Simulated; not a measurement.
# How phonons limit the conductivity of Nb

Nb in the cubic space group Im3̄m; a = 3.309 Å. Computed with PBE: phonons by linear response on 6 × 6 × 6 wavevectors and couplings interpolated to a 24 × 24 × 24 mesh, at the computed lattice constants.

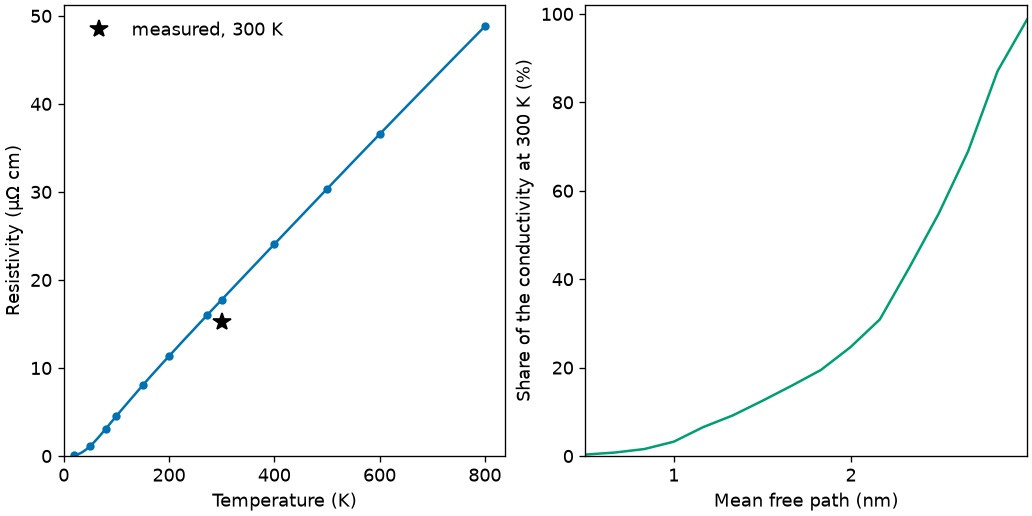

At 300 K scattering by phonons gives 17.7 μΩ cm. The measured resistivity of Nb is 15.2 μΩ cm, so the calculation is 17 % too high. Above room temperature the resistivity rises as T to the power 1.03, in proportion to T, as the number of phonons does. At 300 K electrons with mean free paths under 2.7 nm carry half of the current; wires thinner than that conduct clearly worse than the bulk. Between the two finest meshes of electron states the value at 300 K still changes by 4 %. Impurities, defects and surfaces, which add to the resistivity of a real sample, are left out.

Cost of the run (DFPT phonons and electron-phonon coupling, PBE, Nb, 1 atom, k-mesh 18×18×18, cutoff 420 eV, q-mesh 6×6×6, dense mesh 24×24×24): 15 min of wall time on 4 threads of Arm Neoverse V1, shared host.
